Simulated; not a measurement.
# The self-interstitial O_i (4-fold void) in ThSiO4 (I4_1/amd) at charge −2, part 2 of 2

One charge state (−2) of a self-interstitial in ThSiO4 (I4_1/amd), run in a cell of 48 host atoms with 1 O put in.

Plane-wave PAW DFT, PBEsol; relaxation and single points of a defect supercell at fixed charge in a uniform background.

So far: Set-up; Relaxing the atoms, PBEsol.

### Step 2. Relaxing the atoms, PBEsol (continued)

Level of this step: plane-wave PAW DFT, PBEsol; relaxation of all atoms of a defect supercell at fixed charge in a uniform background.

Relaxation path:

| step | energy less that of the first step (eV) | largest force component (eV/Å) |
| --- | --- | --- |
| 1 | 0.0000 | 3.6154 |
| 2 | -2.6374 | 1.5206 |
| 3 | -3.6157 | 0.8463 |
| 4 | -3.8809 | 0.4480 |
| 5 | -4.0196 | 0.4544 |
| 6 | -4.1274 | 0.2513 |
| 7 | -4.1856 | 0.3164 |
| 8 | -4.2345 | 0.4800 |
| 9 | -4.3422 | 0.3071 |
| 10 | -4.3446 | 0.5556 |
| 11 | -4.4298 | 0.1648 |
| 12 | -4.4335 | 0.0317 |
| 13 | -4.4336 | 0.0094 |

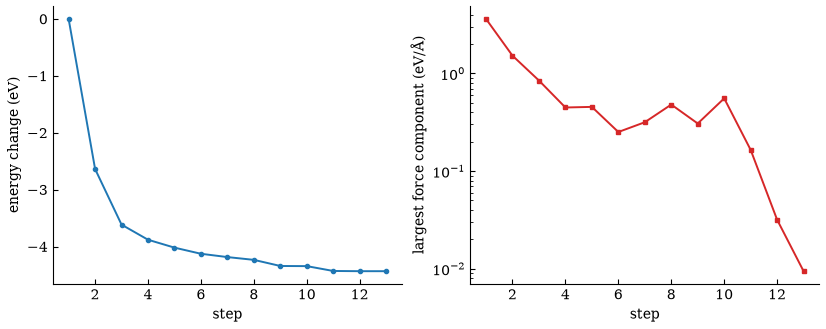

Energy and largest force along the relaxation.

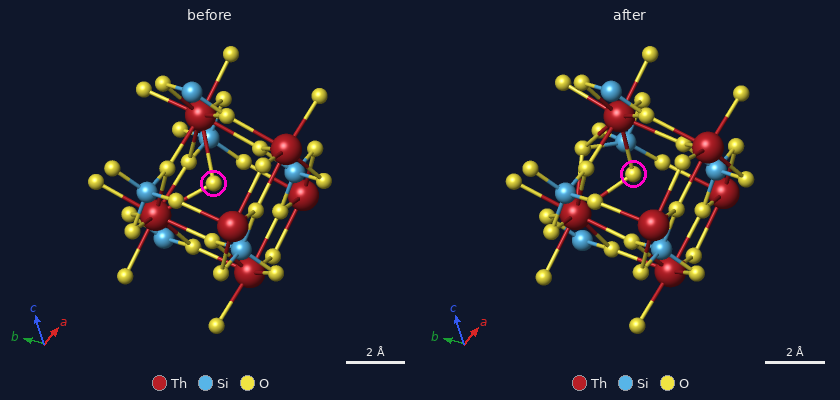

Before and after: the atoms that start within 5 Å of the centre. O49, which moves most, is ringed if it is among them.

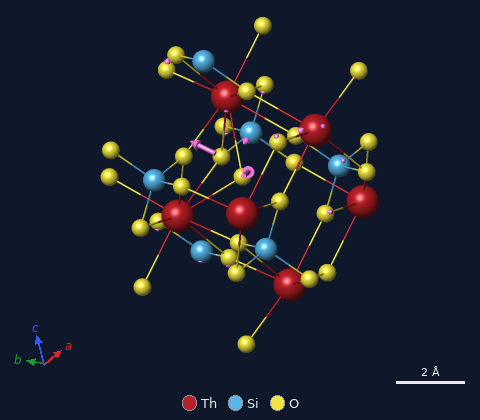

Displacements in the relaxation from the typed sites near the centre, scaled; the longest in the cell stands for 1.41 Å.

The atoms that moved most (Å, from the sites as typed, ahead of the random displacement):

| atom | dx | dy | dz | length |
| --- | --- | --- | --- | --- |
| O49 | 0.394 | 0.497 | 1.259 | 1.409 |
| O35 | 0.960 | -0.024 | -0.052 | 0.962 |
| Si12 | -0.029 | -0.221 | -0.086 | 0.238 |
| O39 | -0.090 | 0.134 | -0.123 | 0.204 |
| O42 | 0.030 | 0.137 | -0.122 | 0.186 |
| O24 | -0.088 | 0.041 | -0.087 | 0.130 |
| O48 | -0.030 | -0.103 | 0.010 | 0.108 |
| O22 | 0.026 | 0.041 | -0.088 | 0.101 |

The largest force component ends at 0.0094 eV/Å, within the tolerance of 0.02 eV/Å. The energy fell by 4.43 eV, counted from the randomly displaced start.

Neighbours of O49 at the end:

| atom | distance (Å) |
| --- | --- |
| Si12 | 1.776 |
| O35 | 1.980 |
| Th6 | 2.486 |
| O32 | 2.518 |
| Th3 | 2.538 |
| O39 | 2.570 |
| O48 | 2.640 |
| O24 | 2.679 |

Among the atoms that came to bonding distance: Si12–O49 1.78 Å (from 3.28).

### Step 3. Single point on the relaxed structure

This run also reports how far each state near the gap is spread, and the spin density at the nuclei.

The input, qm2_M2.point/input.yaml:

```yaml
crystal:
  checkpoint: "../qm2_M2.relax.run"
  host: checkpoint
total_charge: -2
basis:
  ecutwfc: 420
  xc_grid: 2
hamiltonian:
  xc: pbesol
kpoints:
  mp_grid: { grid: [1, 1, 1], shift: [0.25, 0.25, 0.25] }
magnetization:
  spin_polarized: true
  initial_magnetization: 2
  spin_locking: { lock_magnetization: hard }
scf:
  occupations: { method: fixed }
  max_iter: 60
output:
  forces: true
  eigenvalues: true
  charged_corrections:
    epsilon: [3.7, 3.7, 3.93]
    static_epsilon: [13.47, 13.47, 11.97]
    defect_position: [0.5367, 0.5883, 0.7133]
  eigenstates: { localisation: true }
  populations: true
  efg: {}
checkpoint:
  read: "../qm2_M2.relax.run"
  write: "../qm2_M2.point.run"
  compress: false
  write_wavefunctions: false
  write_every: 100000
```

Run with:

```sh
> dft run input.yaml --threads 4 --pin off --max-ram 7536MiB --backend cpu --events-out ev --progress --plain --runs-dir out
```

Numbers of over 12 decimals in the logs are rounded to 6 here.

Log:

```text
[...]
crystal.checkpoint: the structure is that of <dir>, a `relax` run, at its step 13: its result, under pbesol at a charge of -2 e; 49 atoms read, 0 with a starting moment; crystal.structure_sha256 for this input is
Th: projections on atomic orbitals take those of the free atom [Xe 4f14 5d10] 5f0 6s2 6p6 6d2 7s2, of charge +0.00 (hamiltonian.pseudopotentials.projection_atoms); [...]
Th: output.efg is read without spin–orbit coupling, which moves field gradients at and beside such atoms by some per cent and up to a factor of two; PAW files take it under magnetization.noncollinear and magnetization.spin_orbit
[...]
Crystal: 49 atoms, lattice volume = 640.664 Å³
Basis set: ecut = 420 eV, 12505 PW (Γ), exchange–correlation on 128×128×144 points (8 copies of the dense FFT grid, shifted against one another)
Bands: 214, of which v1, the nominal top of the filled ones, is band 164 counted from 1 (163 counted from 0)
Symmetry: 1 space group operations
[...]
k-points: 1
[...]
Stability of the state it starts from, as read at its close in the collinear treatment: not read negative (Ritz values of 1 − χ₀K, real part plus size of imaginary part, from 0.99 to 1.1, by its mixing steps under no symmetry); [...]
Starting moments: Σ|m| = 2 μB on 49 of 49 sites; this step starts from the density that it was given
[...]
SCF iter   1: F=—  HF=-127984.223177 eV  |F-HF|=—  |Δ(HF+E_count)|=         —  Δρ=1.55e-6 (↑1.54e-6 ↓1.55e-6)  dr2=6.88e-8  dr2_m=1.96e-9  M=2.000 μB ∫|m|=2.125 μB  β_m=0.30  ethr=6.63e-11  ⟨swp⟩=4.0  Hψ=1055  notcnv=0
[...]
SCF iter   2: F=-127984.223177 eV  HF=-127984.223177 eV  |F-HF|=5.79e-9  |Δ(HF+E_count)|=  2.62e-10  Δρ=9.50e-7 (↑8.60e-7 ↓9.50e-7)  dr2=2.71e-8  dr2_m=6.34e-10  M=2.000 μB ∫|m|=2.125 μB  ethr=2.10e-11  ⟨swp⟩=3.5  Hψ=791  notcnv=0
SCF 1 converged in 2 iterations: F = -127984.223177 eV  dr2 = 2.71e-8
[...]
SCF converged after 2 iterations
[...]
Magnetization: 2.0000 μB (165.0000 up, 163.0000 down)
Absolute magnetization: 2.1242 μB (∫|ρ↑−ρ↓|, with the PAW one-centre terms)
[...]
Per-site moments (μB) at R_I (Å): [(0.017698, 0.963151), (0.096673, 0.977045), (0.021928, 0.959375), [... 46 left out ...]
Free energy (F): -127984.223177 eV
[...]
Internal energy: -127984.223177 eV  (E = F + TS)
E sigma→0 (E₀):  -127984.223177 eV
Fermi energy:    11.559198 (↑ 12.899893, ↓ 8.002286) eV
[...]
--- Forces (eV/Å), atoms counted from 1 ---
  atom   1  Th    -0.00730549     0.00526995     0.00061465
  atom   2  Th     0.00095236     0.00100323    -0.00205956
  atom   3  Th     0.00060043    -0.00565402     0.00290390
  [... 2 atoms left out ...]
  atom   6  Th     0.00271184     0.00445060    -0.00201340
  [... 4 atoms left out ...]
  atom  11  Si     0.00237437    -0.00194845    -0.00200668
  [... 6 atoms left out ...]
  atom  18  O     -0.00040093     0.00033279     0.00113591
  [... 5 atoms left out ...]
  atom  24  O     -0.00529046     0.00120284    -0.00361723
  [... 1 atom left out ...]
  atom  26  O     -0.00114352    -0.00262724     0.00166657
  [... 8 atoms left out ...]
  atom  35  O      0.00511686     0.00097482     0.00086383
  [... 3 atoms left out ...]
  atom  39  O     -0.00489331    -0.00154713     0.00066012
  [... 7 atoms left out ...]
  atom  47  O     -0.00101325     0.00105168     0.00193121
  [... 1 atom left out ...]
  atom  49  O      0.00317120    -0.00382063    -0.00446069
  max |Σ_I F_I| component: 2.96e-5 eV/Å
--- PAW observables at the nuclei: V_zz in 10²¹ V/m², potentials from the cell's mean, atoms counted from 1 ---
  [... 4 lines on atoms farther from the defect left out ...]
  atom   3  Th V_zz =    -8.691126   η = 0.8042   by run symmetry: allowed
            electrostatic potential = -20415.268728 V   contact ρ = 31035259.246348 e/Å³   contact ρ_s (e/Å³): all electrons +0.027484, valence +0.518651
  [... 4 lines on atoms farther from the defect left out ...]
  atom   6  Th V_zz =    +7.589938   η = 0.2704   by run symmetry: allowed
[...]
atom  11  Si V_zz =    -1.808013   η = 0.1826   by run symmetry: allowed
[...]
atom  18  O  V_zz =    +5.128173   η = 0.2276   by run symmetry: allowed
[...]
atom  24  O  V_zz =    +4.970849   η = 0.1959   by run symmetry: allowed
[...]
atom  26  O  V_zz =    +4.822447   η = 0.1339   by run symmetry: allowed
[...]
atom  35  O  V_zz =    +7.724975   η = 0.6540   by run symmetry: allowed
[...]
atom  39  O  V_zz =    +5.021636   η = 0.1999   by run symmetry: allowed
[...]
atom  47  O  V_zz =    +4.901506   η = 0.1451   by run symmetry: allowed
[...]
atom  49  O  V_zz =    +7.781380   η = 0.6536   by run symmetry: allowed
[...]
F Makov-Payne    = n/a  (the rows are of the electrons' constant alone; dft place-levels tells what screens the charge)
[...]
--- Band table (eV) ---
[...]
--- Löwdin populations: 49 sites ---
  site symbol       q [e]    m [muB]
     0     Th     10.9039     0.0402
     1     Th     10.9130     0.1741
     2     Th     10.9067     0.0313
  [... 2 atoms left out ...]
     5     Th     10.9228     0.1020
  [... 4 atoms left out ...]
    10     Si      2.3913     0.0155
  [... 6 atoms left out ...]
    17      O      6.6526     0.0001
  [... 5 atoms left out ...]
    23      O      6.6429     0.0207
  [... 1 atom left out ...]
    25      O      6.6429     0.0010
  [... 8 atoms left out ...]
    34      O      6.5007     0.4999
  [... 3 atoms left out ...]
    38      O      6.6321     0.0079
  [... 7 atoms left out ...]
    46      O      6.6543     0.0001
  [... 1 atom left out ...]
    48      O      6.4995     0.5030
  spilling = 0.007421 (of n_electrons = 328.000000)
```

Wall time 21 s (4 threads of Arm Neoverse V1, shared host); peak memory 1.6 GiB; 72 s of CPU time.

States next to the filling edge at the first k-point, on the run's own zero (eigenstates.tsv). The participation number counts the atoms that a state is spread over, of 49; bands count from 0.

| spin | band | energy (eV) | occupation | participation | largest share on | share |
| --- | --- | --- | --- | --- | --- | --- |
| down | 157 | 7.444 | 1.00 | 21.9 | O36 | 0.08 |
| down | 158 | 7.523 | 1.00 | 22.8 | O19 | 0.10 |
| down | 159 | 7.573 | 1.00 | 17.3 | O48 | 0.12 |
| down | 160 | 7.631 | 1.00 | 29.3 | O32 | 0.08 |
| down | 161 | 7.716 | 1.00 | 18.1 | O48 | 0.12 |
| down | 162 | 8.002 | 1.00 | 7.8 | O35 | 0.23 |
| down | 163 | 10.219 | 0.00 | 2.6 | O49 | 0.44 |
| down | 164 | 13.011 | 0.00 | 20.3 | Th4 | 0.09 |
| down | 165 | 13.108 | 0.00 | 9.0 | Th6 | 0.24 |
| down | 166 | 13.169 | 0.00 | 12.7 | Th2 | 0.13 |
| down | 167 | 13.185 | 0.00 | 9.1 | Th4 | 0.25 |
| up | 159 | 7.515 | 1.00 | 15.8 | O48 | 0.12 |
| up | 160 | 7.595 | 1.00 | 24.3 | O32 | 0.08 |
| up | 161 | 7.655 | 1.00 | 27.5 | O48 | 0.10 |
| up | 162 | 7.843 | 1.00 | 11.8 | O35 | 0.14 |
| up | 163 | 8.762 | 1.00 | 2.9 | O49 | 0.42 |
| up | 164 | 12.900 | 1.00 | 16.4 | Th4 | 0.12 |
| up | 165 | 13.043 | 0.00 | 10.0 | Th6 | 0.21 |
| up | 166 | 13.092 | 0.00 | 9.5 | Th4 | 0.23 |
| up | 167 | 13.118 | 0.00 | 10.7 | Th7 | 0.17 |
| up | 168 | 13.163 | 0.00 | 11.7 | Th8 | 0.16 |
| up | 169 | 13.193 | 0.00 | 12.8 | Th8 | 0.13 |

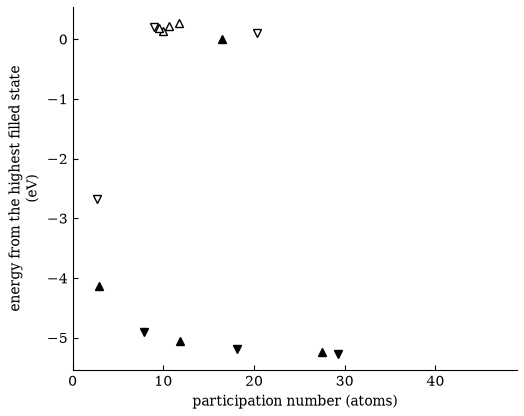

States next to the filling edge at the first k-point: energy against spread. Filled marks are occupied, open marks empty; triangles up and down are the spins.

Under PBEsol at one point at (¼, ¼, ¼), the highest filled state is spin up, spread over 16 of 49 atoms, and the lowest empty one, 2.68 eV below it, is spin down, spread over 3 of 49 atoms.

Valence electrons by atom (Löwdin), nearest atoms first, with the excess over far atoms of the same element, which can also hold differences between inequivalent host sites (the log counts sites from 0):

| atom | distance from the centre (Å) | electrons | excess |
| --- | --- | --- | --- |
| O49 | 1.41 | 6.499 | -0.152 |
| O26 | 2.00 | 6.643 | -0.008 |
| O18 | 2.04 | 6.653 | 0.001 |
| O39 | 2.19 | 6.632 | -0.019 |
| Th3 | 2.32 | 10.907 | -0.002 |
| Th6 | 2.37 | 10.923 | 0.014 |
| O35 | 2.73 | 6.501 | -0.151 |
| O24 | 2.90 | 6.643 | -0.008 |

The largest moments in the atoms' spheres: O49 0.41, O35 0.41, Th4 0.10, Th2 0.10, Th8 0.08, Th6 0.07 μB.

Contact couplings A = (2/3) μ0 ge μB gN μN ρs / (2S h), for each element's most abundant magnetic isotope:

| atom | isotope | distance from the centre (Å) | contact spin density (e/Å³) | A (MHz) |
| --- | --- | --- | --- | --- |
| Si11 | 29Si | 2.93 | 0.611 | -40.2 |
| Si9 | 29Si | 5.33 | 0.592 | -39.0 |
| Si13 | 29Si | 3.29 | 0.435 | -28.7 |
| Si15 | 29Si | 4.60 | 0.348 | -22.9 |
| Si16 | 29Si | 2.94 | 0.328 | -21.6 |
| Si14 | 29Si | 5.33 | 0.321 | -21.2 |
| O49 | 17O | 1.41 | 0.288 | -12.9 |
| O35 | 17O | 2.73 | 0.287 | -12.9 |
| Si10 | 29Si | 4.54 | 0.181 | -11.9 |
| O47 | 17O | 2.91 | 0.176 | -7.9 |

From the caveats of place-levels on the PBEsol run of this state at one point at (¼, ¼, ¼), each cut to its opening words:

- charge −2 (2 μB): it parts from the run at its places by a charge that spreads by about 1.7 Å along one vector (1.4 Å or more is wide), by the spins about the atoms, where the [...]
- charge −2 (2 μB): its displacements don't fall off away from the defect: farther atoms stand 0.071 Å off the host's places
- charge −2 (2 μB): its moments are held at its close (magnetization.spin_locking), by a field of 1.341 eV a Bohr magneton, and its energy and levels are of the state that this [...]

### Step 4. What came out

```json
{
 "charge": "−2",
 "total moment": "2.00 μB, locked in the input",
 "energy over the lowest state of this charge, uncorrected": "3.12 eV",
 "energy gained in the first finished relaxation of this state as set up": "4.43 eV, from the start as set up",
 "largest displacement from the places given at the start": "1.41 Å",
 "neighbours of O49": "Si 1.78, O 1.98, Th 2.49, O 2.52, Th 2.54, O 2.57 Å",
 "correction by place-levels, image charge and alignment (PBEsol)": "-0.01 eV",
 "highest filled state at the first k-point": "spin up, spread over 16 of 49 atoms",
 "lowest empty state at the first k-point": "2.68 eV below it, spin down, spread over 3 of 49 atoms",
 "largest moment in an atom's sphere": "0.41 μB on O49; 1 other comes within a tenth of that",
 "largest contact hyperfine coupling": "-40 MHz (29Si, Si11)"
}
```

At charge −2 the cell relaxes by 4.43 eV from its start (a figure that depends in part on that start) in its first finished relaxation; after the last one (PBEsol) atoms stand up to 1.41 Å from the places given at the start; at the first k-point the highest filled state is spread over 16 of 49 atoms and the lowest empty one lies 2.68 eV below it. place-levels (PBEsol) holds charge −2 at 0 μB (lowest) and 2 μB (2.73 eV over the lowest), and puts (−1/−2) at 2.48 eV above the valence top, with a gap of 4.98 eV. Another run of this charge, with another spin or start, lies 3.12 eV lower under PBEsol at one point at (¼, ¼, ¼), so this is not the ground state. The energy fell by 4.434 eV from the randomly displaced start; against the sites as typed, O49 ends farthest off, by 1.41 Å. O49 ends 1.41 Å from where it was put, so the defect's name tells the start alone. What this leaves open: one k-point off the zone centre stands for the whole zone; PBEsol makes the gap too small and tends to spread out bound carriers; spin–orbit coupling, which can matter with heavy atoms, is left out.

[Logs are printed without paths, hosts, clocks, repeated set-up lines and the standing remarks that a program may print on its own settings, such as how far it seeks lower states.]

[Hosts, paths, dates, database ids (printed as entryN), source tags and the programs' standing remarks are cut or masked in the printed files.]

[A defect's name tells the site on which it was built; relaxed atoms can leave that site.]

[For some hosts the program warned that the k-mesh of the response run may be too coarse for force constants and the static dielectric constant; such warnings are not shown here.]
